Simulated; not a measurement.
**Al₁₆SiN₁₆: geometry relaxation (part 1 of 7)**

The run: geometry relaxation of Al₁₆SiN₁₆ (slab, 33 atoms in the cell). Method and program: DFT PBE, scalar-relativistic, plane waves, PAW, PAW set soft_1, spin-polarised.

The structure derives from an entry of the Crystallography Open Database. The input holds or restrains some coordinates. Forces given for the steps count only the free coordinates. Figures and captions count atoms from 1; the log counts them from 0 in places.

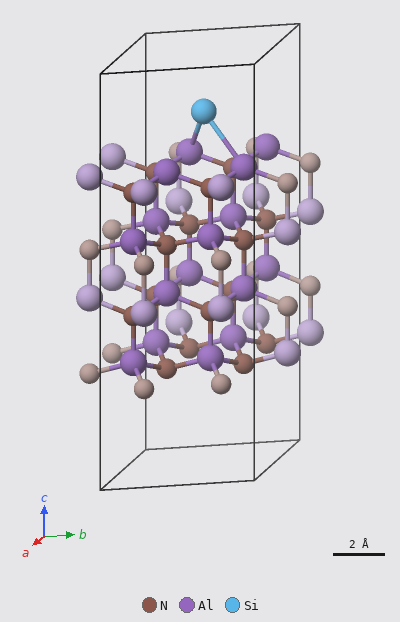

The input geometry (ball-and-stick view of the cell of the calculation, with the vacuum cut short, seen slightly off an axis; neighbours outside the cell are drawn fainter). An atom can appear more than once, as a periodic image.

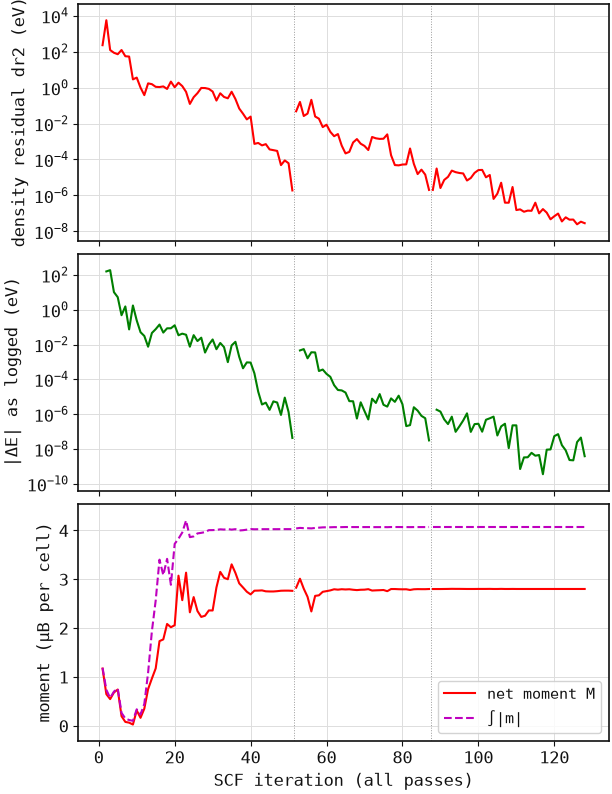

Convergence of the self-consistent field: density residual dr2, size of the energy change and magnetic moment against the SCF iteration. The dotted lines part the SCF passes of the relaxation: geometry steps, rejected trials and re-solves on a re-selected basis. The passes take 51, 36 and 41 iterations. The net moment goes from 1.2 to 2.8 μB per cell, with excursions between 0.0 and 3.3 on the way.

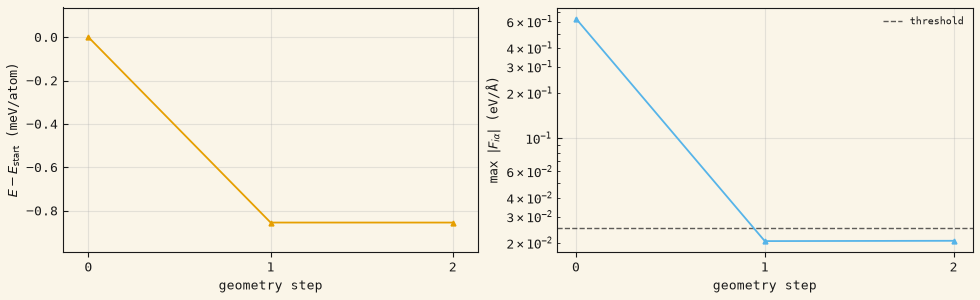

Progress of the restrained relaxation, step by step (the first geometry is step 0 here and step 1 in the log).

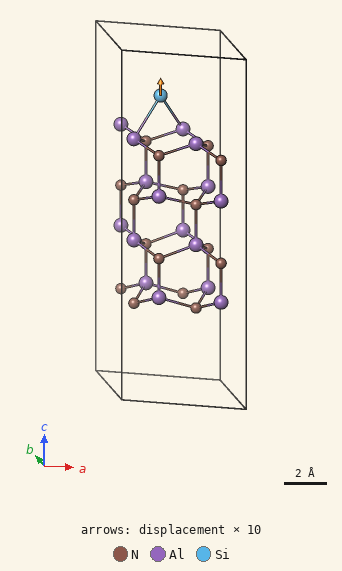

The starting structure with the displacements as orange arrows, magnified 10 times (ball-and-stick view of the cell of the calculation, with the vacuum cut short, seen slightly off an axis). The energy falls by 0.9 meV per atom in 2 geometry steps. Largest force component: 0.63 eV/Å at the start, 0.021 eV/Å at the end. Si33 moves most: 0.088 Å. Al and N stay in place. The cell stays as it was. Among the contacts that change: Al29–Si33 2.434 → 2.507 Å, Al32–Si33 2.749 → 2.814 Å. Among the angles that change: Al29–Si33–Al32 74.0° → 71.8°. (Atoms are counted from 1 in the order of the input.)

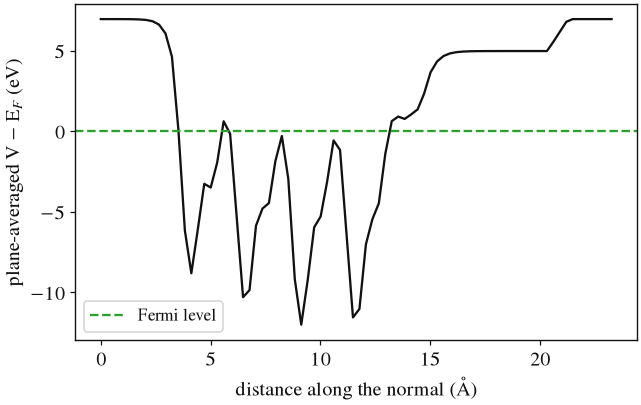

Plane average of the electrostatic potential energy of an electron across the cell, from the Fermi level. The vacuum level lies 4.98 eV above the Fermi level on the upper side and 6.96 eV on the lower.

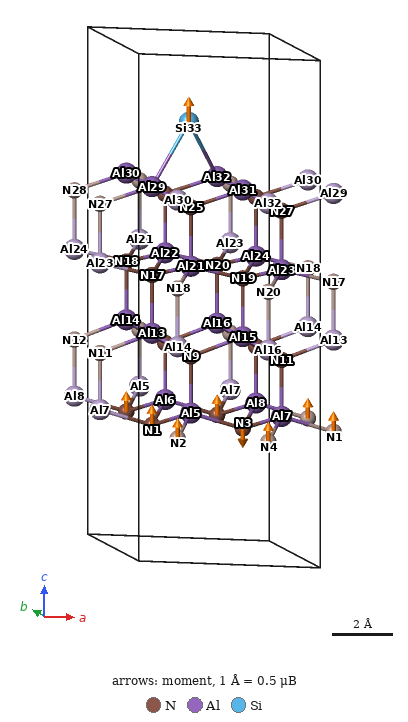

Magnetic moments of the sites as orange arrows (ball-and-stick view of the cell of the calculation, with the vacuum cut short, seen slightly off an axis; neighbours outside the cell are drawn fainter; atoms are numbered from 1 in the order of the input); small moments hardly show. The run is collinear, so the axis drawn is arbitrary. Site moments: Si33 (0.43 μB); N1, N2, N4 (0.35 μB); N3 (−0.34 μB); N26 (0.08 μB). They are counted near the atoms and needn't add up to the moment of the cell.

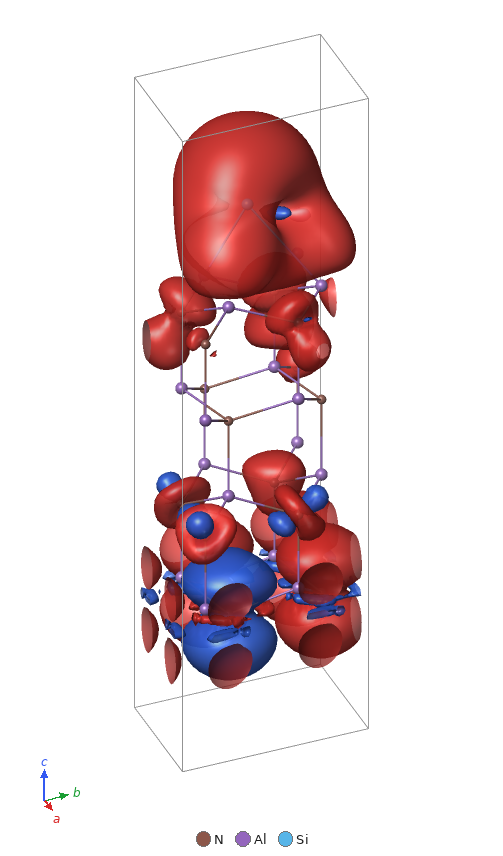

Isosurfaces of the magnetisation density (up minus down) at +0.005 (red) and −0.005 e/Å³ (blue), seen slightly off an axis. Sticks mark near contacts. The spin density sits on N: +0.4 μB (×3) and −0.3 μB; Si: +0.4 μB in one cell of 33 atoms: ferrimagnetic. The cell of the calculation (33 atoms) carries 2.8 μB net. In a PAW calculation such maps are meaningful between the atoms, not at the nuclei.

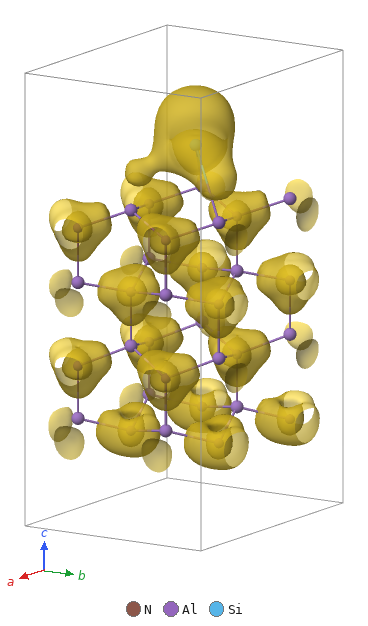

Isosurface of the electron localisation function at 0.75 (yellow), seen at an oblique angle. Core shells and regions of very low density are left out. Sticks mark near contacts. Values along the shortest contacts: Al–N (1.87 Å): the ELF is about 0.85 at the midpoint. Al–Si (2.51 Å): the ELF is about 0.90 at the midpoint.

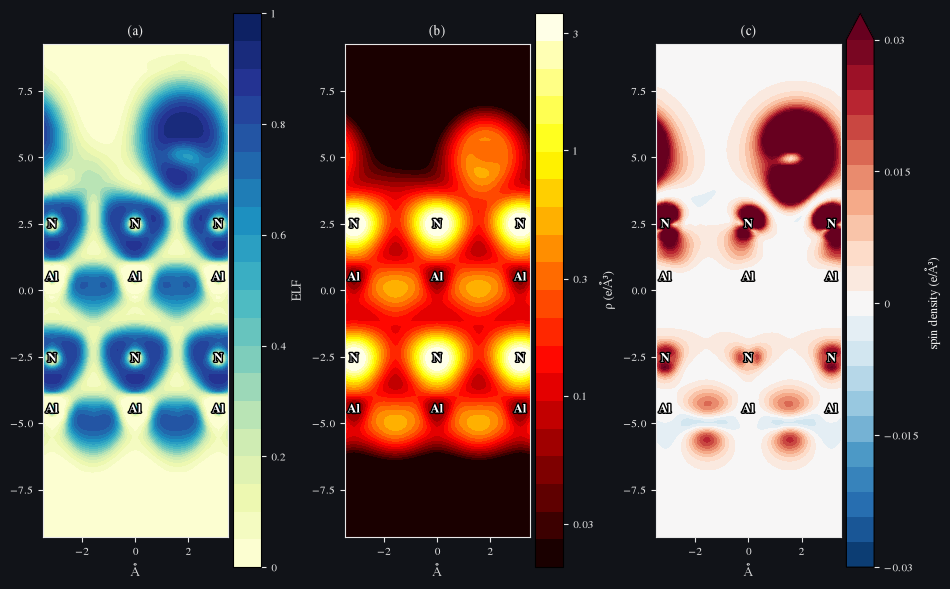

(a) electron localisation function; (b) valence pseudo-density; (c) spin density on the (100) plane of the calculation cell, a cut from vacuum to vacuum. Al–N (1.91 Å): ρ is about 0.64 e/Å³ halfway; the ELF is about 0.85 at the midpoint. Al–N (2.00 Å): ρ is about 0.57 e/Å³ halfway; the ELF is about 0.85 at the midpoint. The density dies away to nearly zero in the vacuum. The spin density sits on N: +0.4 μB (×3) and −0.3 μB; Si: +0.4 μB in one cell of 33 atoms: ferrimagnetic. The cell of the calculation (33 atoms) carries 2.8 μB net.

The input and output of the run follow.

## The input
```yaml
crystal:
  lattice:
    - [6.2595366893, 0.0, 0.0]
    - [-3.1297683446, 5.4209177888, 0.0]
    - [0.0, 0.0, 23.5626209146]
  atoms:
    - { symbol: "N", position: [0.1666666667, 0.3333333333, 0.1697604021] }
    - { symbol: "N", position: [0.1666666667, 0.8333333333, 0.1697604021] }
    - { symbol: "N", position: [0.6666666667, 0.3333333333, 0.1697604021] }
    - { symbol: "N", position: [0.6666666667, 0.8333333333, 0.1697604021] }
    - { symbol: Al, position: [0.3333333333, 0.1666666667, 0.1949840282] }
    - { symbol: Al, position: [0.3333333333, 0.6666666667, 0.1949840282] }
    - { symbol: Al, position: [0.8333333333, 0.1666666667, 0.1949840282] }
    - { symbol: Al, position: [0.8333333333, 0.6666666667, 0.1949840282] }
    - { symbol: "N", position: [0.3333333333, 0.1666666667, 0.276227829] }
    - { symbol: "N", position: [0.3333333333, 0.6666666667, 0.276227829] }
    - { symbol: "N", position: [0.8333333333, 0.1666666667, 0.276227829] }
    - { symbol: "N", position: [0.8333333333, 0.6666666667, 0.276227829] }
    - { symbol: Al, position: [0.1666666667, 0.3333333333, 0.3014514551] }
    - { symbol: Al, position: [0.1666666667, 0.8333333333, 0.3014514551] }
    - { symbol: Al, position: [0.6666666667, 0.3333333333, 0.3014514551] }
    - { symbol: Al, position: [0.6666666667, 0.8333333333, 0.3014514551] }
    - { symbol: "N", position: [0.1666666667, 0.3333333333, 0.385099471] }
    - { symbol: "N", position: [0.1666666667, 0.8333333333, 0.385099471] }
    - { symbol: "N", position: [0.6666666667, 0.3333333333, 0.385099471] }
    - { symbol: "N", position: [0.6666666667, 0.8333333333, 0.385099471] }
    - { symbol: Al, position: [0.3333333333, 0.1666666667, 0.4057058484] }
    - { symbol: Al, position: [0.3333333333, 0.6666666667, 0.4057058484] }
    - { symbol: Al, position: [0.8333333333, 0.1666666667, 0.4057058484] }
    - { symbol: Al, position: [0.8333333333, 0.6666666667, 0.4057058484] }
    - { symbol: "N", position: [0.3333333333, 0.1666666667, 0.4903967409] }
    - { symbol: "N", position: [0.3333333333, 0.6666666667, 0.4903967409] }
    - { symbol: "N", position: [0.8333333333, 0.1666666667, 0.4903967409] }
    - { symbol: "N", position: [0.8333333333, 0.6666666667, 0.4903967409] }
    - { symbol: Al, position: [0.1666666667, 0.3333333333, 0.5119388441] }
    - { symbol: Al, position: [0.1666666667, 0.8333333333, 0.5119388441] }
    - { symbol: Al, position: [0.6666666667, 0.3333333333, 0.5119388441] }
    - { symbol: Al, position: [0.6666666667, 0.8333333333, 0.5119388441] }
    - { symbol: Si, position: [0.4166666667, 0.5, 0.5970171402], spin: 2.0 }
basis:
  ecutwfc: 420
kpoints:
  mp_grid: { grid: [6, 6, 1] }
hamiltonian:
  xc: pbe
  pseudopotentials: { kind: paw, paw: { folder: soft_1 } }
scf:
  occupations: { method: gaussian, width: 0.05 }
output:
  forces: true
  eigenvalues: true
  populations: true
  write_density: true
  write_potential: true
  elf: true
  volumetric_format: npy
magnetization:
  spin_polarized: true
relax:
  adjacent_minimum: "off"
  f_tol: 0.025
  max_steps: 16
  constraints:
    - { sites: [0, 1, 2, 3, 4, 5, 6, 7, 8, 9, 10, 11, 12, 13, 14, 15, 16, 17, 18, 19, 20, 21, 22, 23, 24, 25, 26, 27, 28, 29, 30, 31] }
    - { sites: [32], fix: xy }
efield:
  axis: 3
  dipole_correction: true
  ramp_width: 0.04
```

Launch command:
```bash
dft run input.yaml --threads 4 --pin off --max-ram 12288MiB --backend cpu --events-out ev --progress --plain --runs-dir out
```

## What the program printed
```
Engine: dft, aarch64-unknown-linux-gnu
Pseudopotentials: kind: paw
Pseudopotential: N, paw, valence charge 5, recommended cutoff 420 eV (normal), [file]
Pseudopotential: Al, paw, valence charge 3, recommended cutoff 420 eV (normal), [file]
Pseudopotential: Si, paw, valence charge 4, recommended cutoff 420 eV (normal), [file]
Functional definition: PBE
  parameter kappa = 0.804
  parameter beta = 0.06672455060314922
  exchange = pbe_x(kappa = kappa, mu = beta*pi^2/3)
  correlation = pbe_c(beta = beta)
Crystal: 33 atoms, lattice volume = 799.537 Å³
Basis set: ecut = 420 eV, 15643 PW (Γ), exchange–correlation on 90×90×320 points (8 copies of the dense FFT grid, shifted against one another)
Bands: 100, of which v1, the nominal top of the filled ones, is band 66 counted from 1 (65 counted from 0)
Symmetry: 1 space group operations
k-points: 20 of 36 (time reversal used)
Non-local potential: N, projectors of the file, l = 0: 2, l = 1: 2, l = 2: 1
Non-local potential: Al, projectors of the file, l = 0: 2, l = 1: 2, l = 2: 1
Non-local potential: Si, projectors of the file, l = 0: 2, l = 1: 2, l = 2: 1
PAW form: soft (Blöchl's): semilocal exchange-correlation on the pseudo side does not see the compensation charge
PAW one-centre angular grid: N, 110 points (default); XC on 64 Gauss nodes
PAW one-centre angular grid: Al, 110 points (default); XC on 64 Gauss nodes
PAW one-centre angular grid: Si, 110 points (default); XC on 64 Gauss nodes
Initial density: superposition of atomic densities (neutral atoms: chi_scale 0, normalization atom)
Starting moments: Σ|m| = 2 μB on 1 of 33 sites
Initial wavefunctions: pseudopotential atomic-orbital guess
Functional: x = pbe(κ = 0.804, μ = 0.2195149727645171), c = pbe(β = 0.06672455060314922)
```
